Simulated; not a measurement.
**ThCN: geometry relaxation (part 1 of 2)**

ThCN (C2/m, 6 atoms in the cell), computed with DFT PBE, scalar-relativistic, plane waves, PAW, no spin polarisation.

The structure derives from a Materials Project entry. It belongs to a series of runs on one base structure; here: volume 17.172 Å³/atom.

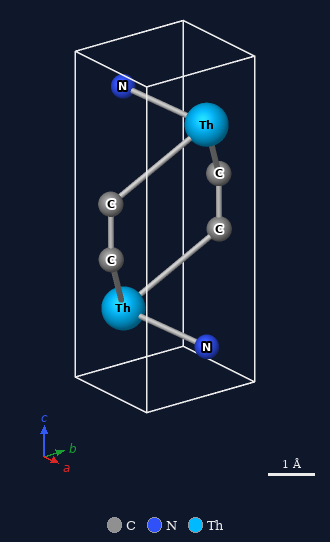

The input geometry (ball-and-stick view of the reduced cell, seen slightly off an axis).

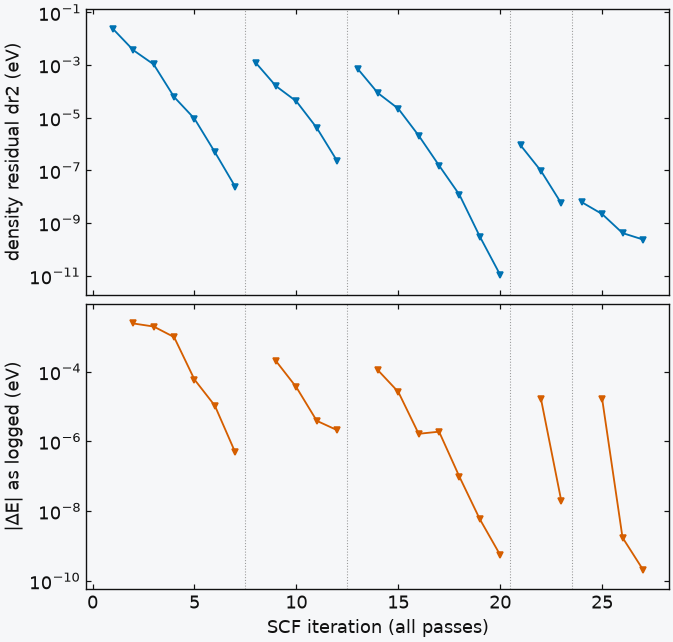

Convergence of the self-consistent field: density residual dr2 and size of the energy change against the SCF iteration. The dotted lines part the SCF passes of the relaxation: geometry steps, rejected trials and re-solves on a re-selected basis. The 5 passes take 3 to 8 iterations each, 27 in all.

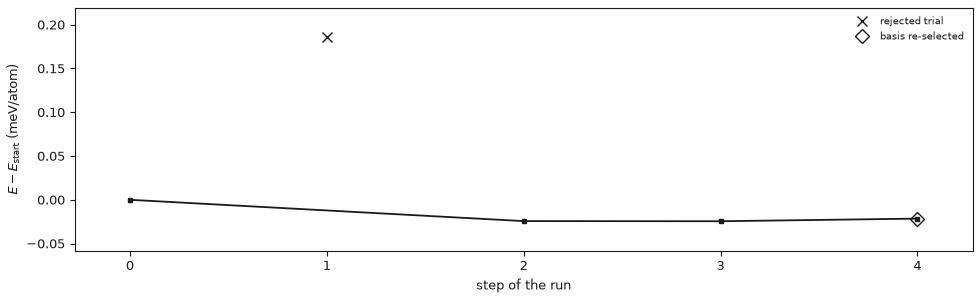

Progress of the relaxation, step by step (the first geometry is step 0 here and step 1 in the log). No atom moves by more than 0.005 Å relative to the cell. The space group stays C2/m (No. 12). After 3 geometry steps the energy has fallen by next to nothing (0.0 meV per atom). Largest force component: 0.087 eV/Å at the start, 0.00041 eV/Å at the end. The pressure goes from −0.14 to 0.00 GPa. The line search rejected the trial step at point 1 (counted from 0) and went back. A last SCF at the same geometry on a re-selected plane-wave basis shifts the energy by +0.0 meV per atom. (Atoms are counted from 1 in the order of the input.)

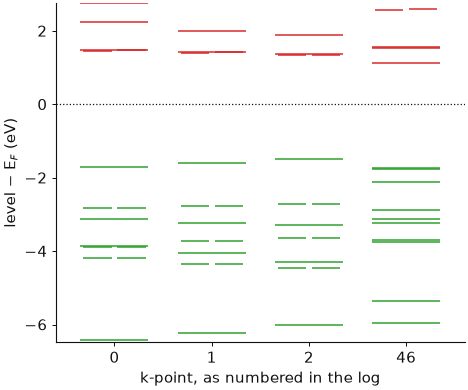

Kohn–Sham levels near the Fermi level (dotted) at the few k-points that the log prints; levels within 0.02 eV of each other stand side by side. Among these points the highest filled and lowest empty levels are 2.61 eV apart; the gap on the full mesh, 2.00 eV, has an edge at a point that isn't printed.

The input and output of the run follow.

**Input**
```yaml
crystal:
  lattice:
    - [3.46897854, -2.0034611558, 0.1161606164]
    - [3.46897854, 2.0034611558, 0.1161606164]
    - [-0.2617005165, 0.0, 7.4036792968]
  atoms:
    - { symbol: C, position: [0.5008057146, 0.5008057146, 0.4148174295] }
    - { symbol: C, position: [0.4991942854, 0.4991942854, 0.5851825705] }
    - { symbol: "N", position: [0.1663990426, 0.1663990426, 0.8791547942] }
    - { symbol: "N", position: [0.8336009574, 0.8336009574, 0.1208452058] }
    - { symbol: Th, position: [0.8329992068, 0.8329992068, 0.80268915] }
    - { symbol: Th, position: [0.1670007932, 0.1670007932, 0.19731085] }
basis:
  ecutwfc: 420
  ecutrho_ratio: 4
kpoints:
  mp_grid: { grid: [6, 6, 4] }
hamiltonian:
  xc: pbe
scf:
  occupations: { method: gaussian, width: 0.05 }
output:
  forces: true
  stress: true
  eigenvalues: true
relax:
  f_tol: 0.01
  max_steps: 40
  cell: { stress_tol: 0.1, fix: [volume] }
```

Run as:
```bash
dft run input.yaml --threads 8 --pin off --max-ram 12288MiB --backend cpu --events-out ev --progress --plain --runs-dir out
```

**The program's output**
```
Engine: dft, aarch64-unknown-linux-gnu
Pseudopotentials: kind: paw
Pseudopotential: C, paw, valence charge 4, recommended cutoff 420 eV (normal), C.paw
Pseudopotential: N, paw, valence charge 5, recommended cutoff 420 eV (normal), N.paw
Pseudopotential: Th, paw, valence charge 12, recommended cutoff 420 eV (normal), Th.paw
Functional definition: PBE
  parameter kappa = 0.804
  parameter beta = 0.06672455060314922
  exchange = pbe_x(kappa = kappa, mu = beta*pi^2/3)
  correlation = pbe_c(beta = beta)
Crystal: 6 atoms, lattice volume = 103.032 Å³
Basis set: ecut = 420 eV, 2041 PW (Γ), exchange–correlation on 54×54×100 points (8 copies of the dense FFT grid, shifted against one another)
Bands: 27, of which v1, the nominal top of the filled ones, is band 21 counted from 1 (20 counted from 0)
Symmetry: 4 space group operations
Space group: C2/m (ITA 12), of the structure as read, at distance tolerance 4.7e-5 Å
k-points: 47 of 144
Non-local potential: C, projectors of the file, l = 0: 2, l = 1: 2, l = 2: 1
Non-local potential: N, projectors of the file, l = 0: 2, l = 1: 2, l = 2: 1
Non-local potential: Th, projectors of the file, l = 0: 3, l = 1: 2, l = 2: 2, l = 3: 3
PAW form: soft (Blöchl's): semilocal exchange-correlation on the pseudo side does not see the compensation charge
PAW one-centre angular grid: C, 110 points (default); XC on 64 Gauss nodes
PAW one-centre angular grid: N, 110 points (default); XC on 64 Gauss nodes
PAW one-centre angular grid: Th, 590 points (default); XC on 64 Gauss nodes
Initial density: superposition of atomic densities (neutral atoms: chi_scale 0, normalization atom), corrected by the library's trained network
Initial wavefunctions: pseudopotential atomic-orbital guess
Functional: x = pbe(κ = 0.804, μ = 0.2195149727645171), c = pbe(β = 0.06672455060314922)
SCF iter   1: F=—  HF=-27742.813685 eV  |F-HF|=—  |Δ(HF+E_count)|=         —  Δρ=5.03e-3  dr2=2.37e-2  ethr=1.77e-3  ⟨swp⟩=5.4  Hψ=5947  notcnv=0
preconditioner: auto → Resta (q_TF=auto, 2.349 Å⁻¹)  ε∞=4.9  [insulator: Δε(μ)=2.045 eV  Ē_g=11.427 eV  σ=0.050 eV  W_gap=1.00  n_scr=22 (ndim 8)  ℏωp=22.6 eV  f_vac=0.004  D(μ)=0.00/eV (n_scr^D=0)  ε∞_Penn≈4.9]
SCF iter   2: F=—  HF=-27742.816088 eV  |F-HF|=—  |Δ(HF+E_count)|=   2.40e-3  Δρ=2.61e-3  dr2=3.68e-3  ethr=5.64e-5  ⟨swp⟩=2.0  Hψ=2418  notcnv=0  defer=74
SCF iter   3: F=—  HF=-27742.818046 eV  |F-HF|=—  |Δ(HF+E_count)|=   1.96e-3  Δρ=1.25e-3  dr2=1.06e-3  ethr=8.76e-6  ⟨swp⟩=2.0  Hψ=1666  notcnv=0  defer=74
SCF iter   4: F=—  HF=-27742.819025 eV  |F-HF|=—  |Δ(HF+E_count)|=   9.78e-4  Δρ=2.47e-4  dr2=6.17e-5  ethr=2.51e-6  ⟨swp⟩=2.9  Hψ=2039  notcnv=0  defer=74
SCF iter   5: F=—  HF=-27742.819084 eV  |F-HF|=—  |Δ(HF+E_count)|=   5.94e-5  Δρ=7.46e-5  dr2=9.23e-6  ethr=1.47e-7  ⟨swp⟩=2.1  Hψ=1673  notcnv=0  defer=74
SCF iter   6: F=—  HF=-27742.819095 eV  |F-HF|=—  |Δ(HF+E_count)|=   1.06e-5  Δρ=1.95e-5  dr2=4.98e-7  ethr=2.20e-8  ⟨swp⟩=2.2  Hψ=1835  notcnv=0  defer=74
SCF iter   7: F=-27742.819095 eV  HF=-27742.819095 eV  |F-HF|=1.58e-8  |Δ(HF+E_count)|=   4.87e-7  Δρ=4.24e-6  dr2=2.40e-8  ethr=2.38e-10  ⟨swp⟩=13.0  Hψ=6704  notcnv=0
SCF 1 converged in 7 iterations: F = -27742.819095 eV  dr2 = 2.40e-8
  greatest PAW one-centre occupation: 0.979 electrons in one spin orbital (limit 2), on the Th atom at site 5 (counted from 0), in its partial waves of l = 0
relax step   1: F+E_penalty+E_count = -27742.81909527 eV  Δ(F+E_penalty+E_count) = +0.000e0 eV  max|allowed force component| = 8.693e-2 eV/Å  Δτ_max = 0.0000 Å  P = -0.144 GPa  Ω = 103.032 Å³  fix = [volume]  reactions: volume -0.144 GPa  (7 SCF iters, dr2 threshold 1.00e-7 eV, accepted)
Initial density: handed on by an earlier stage of this run
Initial wavefunctions: those handed on with the density
iter 1 solved again at ethr=3.09e-6 eV; its pass at ethr=3.10e-3 eV (dr2=1.30e-3 eV) is discarded
SCF iter   1: F=—  HF=-27742.818209 eV  |F-HF|=—  |Δ(HF+E_count)|=         —  Δρ=1.04e-3  dr2=1.24e-3  ethr=3.09e-6  ⟨swp⟩=2.2  Hψ=7836  notcnv=0
preconditioner: auto → Resta (q_TF=auto, 2.349 Å⁻¹)  ε∞=4.9  [insulator: Δε(μ)=2.036 eV  Ē_g=11.408 eV  σ=0.050 eV  W_gap=1.00  n_scr=22 (ndim 8)  ℏωp=22.6 eV  f_vac=0.007  D(μ)=0.00/eV (n_scr^D=0)  ε∞_Penn≈4.9]
SCF iter   2: F=—  HF=-27742.818009 eV  |F-HF|=—  |Δ(HF+E_count)|=   2.01e-4  Δρ=4.38e-4  dr2=1.59e-4  ethr=2.94e-6  ⟨swp⟩=2.0  Hψ=1833  notcnv=0
SCF iter   3: F=—  HF=-27742.817973 eV  |F-HF|=—  |Δ(HF+E_count)|=   3.57e-5  Δρ=2.21e-4  dr2=4.21e-5  ethr=3.80e-7  ⟨swp⟩=2.0  Hψ=1720  notcnv=0
SCF iter   4: F=—  HF=-27742.817977 eV  |F-HF|=—  |Δ(HF+E_count)|=   3.91e-6  Δρ=4.44e-5  dr2=4.13e-6  ethr=1.00e-7  ⟨swp⟩=2.3  Hψ=1881  notcnv=0
SCF iter   5: F=-27742.817979 eV  HF=-27742.817979 eV  |F-HF|=1.08e-7  |Δ(HF+E_count)|=   2.11e-6  Δρ=1.12e-5  dr2=2.29e-7  ethr=1.12e-9  ⟨swp⟩=7.1  Hψ=6916  notcnv=0
the search or the solves at the SCF's close seem to have found levels that the self-consistency loop had missed (the run counts 1). By its estimate they hold under 1e-12 electrons; where the run keeps them, the occupations were computed again with them
SCF 2 converged in 5 iterations: F = -27742.817979 eV  dr2 = 2.29e-7
relax step   2: F+E_penalty+E_count = -27742.81797903 eV  Δ(F+E_penalty+E_count) = +1.116e-3 eV  max|allowed force component| = 1.783e-1 eV/Å  Δτ_max = 0.0085 Å  P = +0.265 GPa  Ω = 103.032 Å³  fix = [volume]  (5 SCF iters, dr2 threshold 4.72e-7 eV, rejected (line search))
iter 1 solved again at ethr=1.84e-6 eV; its pass at ethr=3.10e-3 eV (dr2=7.71e-4 eV) is discarded
SCF iter   1: F=—  HF=-27742.819377 eV  |F-HF|=—  |Δ(HF+E_count)|=         —  Δρ=7.94e-4  dr2=7.35e-4  ethr=1.84e-6  ⟨swp⟩=2.2  Hψ=7669  notcnv=0
preconditioner: auto → Resta (q_TF=auto, 2.349 Å⁻¹)  ε∞=4.9  [insulator: Δε(μ)=1.987 eV  Ē_g=11.393 eV  σ=0.050 eV  W_gap=1.00  n_scr=22 (ndim 8)  ℏωp=22.6 eV  f_vac=0.005  D(μ)=0.00/eV (n_scr^D=0)  ε∞_Penn≈4.9]
SCF iter   2: F=—  HF=-27742.819267 eV  |F-HF|=—  |Δ(HF+E_count)|=   1.10e-4  Δρ=3.34e-4  dr2=8.66e-5  ethr=1.75e-6  ⟨swp⟩=2.0  Hψ=1833  notcnv=0
SCF iter   3: F=—  HF=-27742.819240 eV  |F-HF|=—  |Δ(HF+E_count)|=   2.63e-5  Δρ=1.68e-4  dr2=2.21e-5  ethr=2.06e-7  ⟨swp⟩=2.0  Hψ=1812  notcnv=0
SCF iter   4: F=—  HF=-27742.819239 eV  |F-HF|=—  |Δ(HF+E_count)|=   1.66e-6  Δρ=3.24e-5  dr2=2.11e-6  ethr=5.25e-8  ⟨swp⟩=2.3  Hψ=1895  notcnv=0
SCF iter   5: F=—  HF=-27742.819240 eV  |F-HF|=—  |Δ(HF+E_count)|=   1.91e-6  Δρ=8.28e-6  dr2=1.54e-7  ethr=5.03e-9  ⟨swp⟩=2.0  Hψ=1884  notcnv=0
SCF iter   6: F=—  HF=-27742.819241 eV  |F-HF|=—  |Δ(HF+E_count)|=   9.74e-8  Δρ=2.61e-6  dr2=1.19e-8  ethr=3.66e-10  ⟨swp⟩=2.0  Hψ=2026  notcnv=0
SCF iter   7: F=—  HF=-27742.819241 eV  |F-HF|=—  |Δ(HF+E_count)|=   5.95e-9  Δρ=6.06e-7  dr2=3.09e-10  ethr=2.83e-11  ⟨swp⟩=2.0  Hψ=1916  notcnv=0
SCF iter   8: F=-27742.819241 eV  HF=-27742.819241 eV  |F-HF|=1.46e-11  |Δ(HF+E_count)|=  5.60e-10  Δρ=1.06e-7  dr2=1.08e-11  ethr=1.00e-12  ⟨swp⟩=6.7  Hψ=5495  notcnv=0
SCF 3 converged in 8 iterations: F = -27742.819241 eV  dr2 = 1.08e-11
relax step   3: F+E_penalty+E_count = -27742.81924058 eV  Δ(F+E_penalty+E_count) = -1.453e-4 eV  max|allowed force component| = 1.111e-2 eV/Å  Δτ_max = 0.0019 Å  P = -0.012 GPa  Ω = 103.032 Å³  energy of the carried Pulay correction = +4.454e-15 eV  fix = [volume]  reactions: volume -0.012 GPa  (8 SCF iters, accepted)
iter 1 solved again at ethr=2.03e-9 eV; its pass at ethr=3.10e-3 eV (dr2=8.53e-7 eV) is discarded
```

Timing: the PBE fixed-volume relaxation behind this (6 atoms in its input) took 6.8 s on 8 threads of Arm Neoverse V1, with a peak memory of 0.59 GiB. The host was shared, so the time is rough. The program was a development build.
